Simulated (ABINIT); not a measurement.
Hubbard response calculation of CoO (part 1 of 3)

The run: hubbard response calculation of CoO (4 atoms in the cell). Method and program: Kohn-Sham DFT of a periodic cell, PBEsol, DFT+U, JTH PAW PBE v2.0, spin-polarised (ABINIT 10.8.3).

The structure derives from a Materials Project entry.

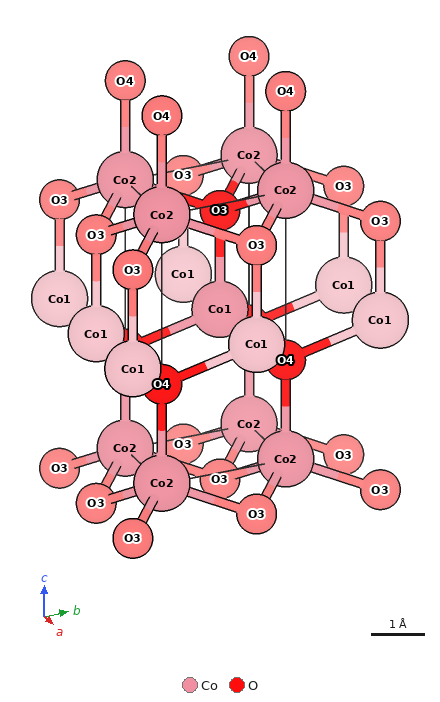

Fig. 1: The structure (ball-and-stick view of the cell of the calculation, seen slightly off an axis; neighbours outside the cell are drawn fainter; atoms are numbered from 1 in the order of the input). An atom can appear more than once, as a periodic image. Near neighbours in the periodic cell (some may lie outside the picture): Co has 4 O at 1.92 to 1.97 Å; O has 4 Co at 1.92 to 1.97 Å.

Summary

| quantity | value |
| --- | --- |
| outcome | converged |
| space group (tolerance 0.01 Å) | P6₃mc (186) |
| electrons treated | 46 |
| free energy | −8835.0607 eV |
| Fermi energy | 7.946 eV |
| gap on the k-point mesh | 0.56 eV |
| net moment of the cell | 0.00 μB |
| pressure | −1.63 GPa |
| largest force (length of the vector) | 0.048 eV/Å |
| hardware | 1 thread of Arm Neoverse V1, 24 GiB of memory available, shared host |
| wall time | 12 min |
| peak memory | 0.19 GiB |

Remarks

Points of doubt noted for this run: cell small for linear response; cutoff too low for stress; libxc opposed gradients.

Input
```
ndtset 2

pp_dirpath "./"
pseudos "Co.GGA_PBE-JTH.xml, O.GGA_PBE-JTH.xml"

structure "poscar:POSCAR"
natom 4

ecut 598.650497 eV
pawecutdg 44.0
pawxcdev 0

kptopt 2
ngkpt 5 5 2
nshiftk 1
shiftk 0.0 0.0 0.0

ixc -116133

nband 29
occopt 3
tsmear 0.05 eV

nsppol 2
spinat
     0.0000000000     0.0000000000     2.0000000000
     0.0000000000     0.0000000000    -2.0000000000
     0.0000000000     0.0000000000     0.0000000000
     0.0000000000     0.0000000000     0.0000000000
nsym 1

usepawu 1
lpawu 2 -1
upawu 2.0 0.0 eV
jpawu 0.0 0.0 eV
dmatpuopt 3

nstep 120
tolvrs 1.0e-9

prteig 0
prtebands 0
prtden 0
prtwf 0

irdwfk 1
macro_uj 1
pawujat 1
pawujv1 -0.1 eV
pawujv2 0.1 eV
```

File POSCAR
```
CoO
1.0
    3.1976457435      0.0000000000      0.0000000000
   -1.5988228718      2.7692424462      0.0000000000
    0.0000000000      0.0000000000      5.2287097100
Co O
2 2
Direct
    0.3333333333      0.6666666667      0.5033624100  Co
    0.0000000000      0.0000000000      0.0034741400  Co
    0.3333333333      0.6666666667      0.8715556000  O
    0.0000000000      0.0000000000      0.3716088500  O
```

File gs.abi
```
pp_dirpath "./"
pseudos "Co.GGA_PBE-JTH.xml, O.GGA_PBE-JTH.xml"

structure "poscar:POSCAR"
natom 4

ecut 598.650497 eV
pawecutdg 44.0
pawxcdev 0

kptopt 2
ngkpt 5 5 2
nshiftk 1
shiftk 0.0 0.0 0.0

ixc -116133

nband 29
occopt 3
tsmear 0.05 eV

nsppol 2
spinat
     0.0000000000     0.0000000000     2.0000000000
     0.0000000000     0.0000000000    -2.0000000000
     0.0000000000     0.0000000000     0.0000000000
     0.0000000000     0.0000000000     0.0000000000
nsym 1

usepawu 1
lpawu 2 -1
upawu 2.0 0.0 eV
jpawu 0.0 0.0 eV
dmatpuopt 3

nstep 120
tolvrs 1.0e-9

prteig 0
prtebands 0
prtden 0
```

Run as:
```bash
abinit gs.abi > log 2>&1
ln -s gso_WFK runi_DS1_WFK
ln -s gso_WFK runi_DS2_WFK
abinit run.abi > log 2>&1
lruj runo_DS1_LRUJ.nc runo_DS2_LRUJ.nc > lruj.log 2>&1
```

What the program printed
```
.Version 10.8.3 of ABINIT
 DATASET    1 : space group P1 (#  1); Bravais aP (primitive triclinic)
================================================================================
 Values of the parameters that define the memory need for DATASET  1.
     intxc =       0    ionmov =       0      iscf =      17    lmnmax =      18
     lnmax =       6     mgfft =      45  mpssoang =       3    mqgrid =    3001
     natom =       4  nloc_mem =       2    nspden =       2   nspinor =       1
    nsppol =       2      nsym =       1    n1xccc =       1    ntypat =       2
    occopt =       3   xclevel =       2
       mpw =        1548          nfft =       32805          nkpt =          26
 PAW method is used; the additional fine FFT grid is defined by:
   mgfftf=        60    nfftf =     96000
================================================================================
================================================================================

 DATASET    2 : space group P1 (#  1); Bravais aP (primitive triclinic)
================================================================================
 Values of the parameters that define the memory need for DATASET  2.
     intxc =       0    ionmov =       0      iscf =      17    lmnmax =      18
     lnmax =       6     mgfft =      45  mpssoang =       3    mqgrid =    3001
     natom =       4  nloc_mem =       2    nspden =       2   nspinor =       1
    nsppol =       2      nsym =       1    n1xccc =       1    ntypat =       2
    occopt =       3   xclevel =       2
       mpw =        1548          nfft =       32805          nkpt =          26
 PAW method is used; the additional fine FFT grid is defined by:
   mgfftf=        60    nfftf =     96000
================================================================================
================================================================================

--------------------------------------------------------------------------------
------------- Echo of variables that govern the present computation ------------
--------------------------------------------------------------------------------
 -outvars: echo values of preprocessed input variables --------
            acell      1.0000000000E+00  1.0000000000E+00  1.0000000000E+00 Bohr
              amu      5.89332000E+01  1.59994000E+01
         atvshift1      -0.00367   -0.00367   -0.00367   -0.00367   -0.00367
                        -0.00367   -0.00367   -0.00367   -0.00367   -0.00367
                         0.00000    0.00000    0.00000    0.00000    0.00000
                         0.00000    0.00000    0.00000    0.00000    0.00000
                         0.00000    0.00000    0.00000    0.00000    0.00000
                         0.00000    0.00000    0.00000    0.00000    0.00000
                         0.00000    0.00000    0.00000    0.00000    0.00000
                         0.00000    0.00000    0.00000    0.00000    0.00000
         atvshift2       0.00367    0.00367    0.00367    0.00367    0.00367
                         0.00367    0.00367    0.00367    0.00367    0.00367
                         0.00000    0.00000    0.00000    0.00000    0.00000
                         0.00000    0.00000    0.00000    0.00000    0.00000
                         0.00000    0.00000    0.00000    0.00000    0.00000
                         0.00000    0.00000    0.00000    0.00000    0.00000
                         0.00000    0.00000    0.00000    0.00000    0.00000
                         0.00000    0.00000    0.00000    0.00000    0.00000
           diemix      4.50000000E-01
        dmatpuopt           3
             ecut      2.20000000E+01 Hartree
           irdwfk           1
              ixc     -116133
           jdtset        1    2
           kptopt           2
         kptrlatt        5    0    0      0    5    0      0    0    2
          kptrlen      1.97616587E+01
            lpawu           2      -1
         macro_uj        1
            natom           4
            nband          29
        natvshift        5
           ndtset           2
            ngfft          27      27      45
          ngfftdg          40      40      60
             nkpt          26
           nspden           2
           nsppol           2
            nstep         120
             nsym           1
           ntypat           2
           occopt           3
        pawecutdg      4.40000000E+01 Hartree
           pawujv1    -3.6749322176E-03 Hartree
           pawujv2     3.6749322176E-03 Hartree
         pawxcdev           0
           prtden           0
        prtebands           0
           prteig           0
            prtwf           0
            rprim      6.0426747029E+00  0.0000000000E+00  0.0000000000E+00
                      -3.0213373515E+00  5.2331097996E+00  0.0000000000E+00
                       0.0000000000E+00  0.0000000000E+00  9.8808293438E+00
          spgroup           1
           spinat      0.0000000000E+00  0.0000000000E+00  2.0000000000E+00
                       0.0000000000E+00  0.0000000000E+00 -2.0000000000E+00
                       0.0000000000E+00  0.0000000000E+00  0.0000000000E+00
                       0.0000000000E+00  0.0000000000E+00  0.0000000000E+00
           tolvrs      1.00000000E-09
           tsmear      1.83746611E-03 Hartree
            typat      1  1  2  2
            upawu      7.34986444E-02  0.00000000E+00 Hartree
          usepawu           1
           useylm           1
           xangst     -1.9321567421E-10  1.8461616309E+00  2.6319359208E+00
                       0.0000000000E+00  0.0000000000E+00  1.8165269552E-02
                      -1.9321567421E-10  1.8461616309E+00  4.5571112285E+00
                       0.0000000000E+00  0.0000000000E+00  1.9430348023E+00
            xcart     -3.6512470750E-10  3.4887398665E+00  4.9736380713E+00
                       0.0000000000E+00  0.0000000000E+00  3.4327384456E-02
                      -3.6512470750E-10  3.4887398665E+00  8.6116921472E+00
                       0.0000000000E+00  0.0000000000E+00  3.6718036295E+00
             xred      3.3333333330E-01  6.6666666670E-01  5.0336241000E-01
                       0.0000000000E+00  0.0000000000E+00  3.4741400000E-03
                       3.3333333330E-01  6.6666666670E-01  8.7155560000E-01
                       0.0000000000E+00  0.0000000000E+00  3.7160885000E-01
            znucl       27.00000    8.00000

================================================================================

 chkinp: Checking input parameters for consistency, jdtset=   1.

 chkinp: Checking input parameters for consistency, jdtset=   2.

================================================================================
== DATASET  1 ==================================================================

--- !DatasetInfo
iteration_state: {dtset: 1, }
dimensions: {natom: 4, nkpt: 26, mband: 29, nsppol: 2, nspinor: 1, nspden: 2, mpw: 1548, }
cutoff_energies: {ecut:  22.0, pawecutdg:  44.0, }
electrons: {nelect:   4.60000000E+01, charge:   0.00000000E+00, occopt:   3.00000000E+00, tsmear:   1.83746611E-03, }
meta: {optdriver: 0, ionmov: 0, optcell: 0, iscf: 17, paral_kgb: 0, }
...

 Real(R)+Recip(G) space primitive vectors, cartesian coordinates (Bohr,Bohr^-1):
 R(1)=  6.0426747  0.0000000  0.0000000  G(1)=  0.1654896  0.0955455  0.0000000
 R(2)= -3.0213374  5.2331098  0.0000000  G(2)=  0.0000000  0.1910910  0.0000000
 R(3)=  0.0000000  0.0000000  9.8808293  G(3)=  0.0000000  0.0000000  0.1012061
 Unit cell volume ucvol=  3.1245139E+02 bohr^3
 Angles (23,13,12)=  9.00000000E+01  9.00000000E+01  1.20000000E+02 degrees

 Coarse grid specifications (used for wave-functions):

 getcut: wavevector=  0.0000  0.0000  0.0000  ngfft=  27  27  45
         ecut(hartree)=     22.000   => boxcut(ratio)=   2.03984

 Fine grid specifications (used for densities):

 getcut: wavevector=  0.0000  0.0000  0.0000  ngfft=  40  40  60
         ecut(hartree)=     44.000   => boxcut(ratio)=   2.03360

--- Pseudopotential description ------------------------------------------------
- pspini: atom type   1  psp file is ./Co.GGA_PBE-JTH.xml
 Pseudopotential format is: paw10
 basis_size (lnmax)=  6 (lmn_size= 18), orbitals=   0   0   1   1   2   2
 Spheres core radius: rc_sph= 2.10903434
 Shapefunction is SIN type: shapef(r)=[sin(pi*r/rshp)/(pi*r/rshp)]**2
 Radius for shape functions =  1.60384542
 Compensation charge density is not taken into account in XC energy/potential

- pspini: atom type   2  psp file is ./O.GGA_PBE-JTH.xml
 Pseudopotential format is: paw10
 basis_size (lnmax)=  4 (lmn_size=  8), orbitals=   0   0   1   1
 Spheres core radius: rc_sph= 1.41465230
 Shapefunction is SIN type: shapef(r)=[sin(pi*r/rshp)/(pi*r/rshp)]**2
 Radius for shape functions =  1.20231231
 Compensation charge density is not taken into account in XC energy/potential

   1.81354298E+03                                ecore*ucvol(ha*bohr**3)
--------------------------------------------------------------------------------

-inwffil : will read wavefunctions from disk file runi_DS1_WFK

 ******************************************
 DFT+U Method used: FLL
 ******************************************

================================================================================

--- !BeginCycle
iteration_state: {dtset: 1, }
solver: {iscf: 17, nstep: 120, nline: 4, wfoptalg: 10, }
tolerances: {tolvrs: 1.00E-09, }
...

     iter   Etot(hartree)      deltaE(h)  residm     nres2   difmagsph maxmagsph
 ETOT  1  -324.70753265985    -3.247E+02 1.264E-06 9.791E-03 2.478E+00 2.478E+00
 ETOT  2  -324.70752332576     9.334E-06 1.036E-06 5.840E-03 4.427E-03 2.478E+00
 ETOT  3  -324.70751596410     7.362E-06 9.096E-06 3.735E-04 1.827E-03 2.478E+00
 ETOT  4  -324.70751668909    -7.250E-07 8.688E-07 4.123E-04 5.308E-04 2.478E+00
 ETOT  5  -324.70751628707     4.020E-07 3.881E-07 1.572E-04 3.280E-04 2.478E+00
 ETOT  6  -324.70751624185     4.522E-08 2.581E-07 3.359E-05 1.184E-04 2.478E+00
 ETOT  7  -324.70751621701     2.484E-08 1.261E-07 2.316E-06 2.078E-04 2.478E+00
 ETOT  8  -324.70751624134    -2.433E-08 9.177E-08 1.812E-06 6.391E-05 2.478E+00
 ETOT  9  -324.70751624733    -5.986E-09 8.934E-08 8.440E-07 3.074E-05 2.478E+00
 ETOT 10  -324.70751625018    -2.855E-09 3.273E-08 5.636E-07 2.785E-05 2.478E+00
 ETOT 11  -324.70751625290    -2.722E-09 3.107E-08 2.098E-07 8.281E-06 2.478E+00
 ETOT 12  -324.70751625469    -1.790E-09 1.369E-08 3.505E-08 4.998E-06 2.478E+00
 ETOT 13  -324.70751625558    -8.872E-10 1.005E-08 1.664E-08 5.592E-06 2.478E+00
 ETOT 14  -324.70751625595    -3.723E-10 6.155E-09 6.147E-09 1.650E-06 2.478E+00
 ETOT 15  -324.70751625608    -1.273E-10 4.650E-09 2.874E-09 1.127E-06 2.478E+00
 ETOT 16  -324.70751625612    -3.530E-11 2.755E-09 6.401E-10 1.458E-06 2.478E+00

 At SCF step   16       nres2   =  6.40E-10 < tolvrs=  1.00E-09 =>converged.
```
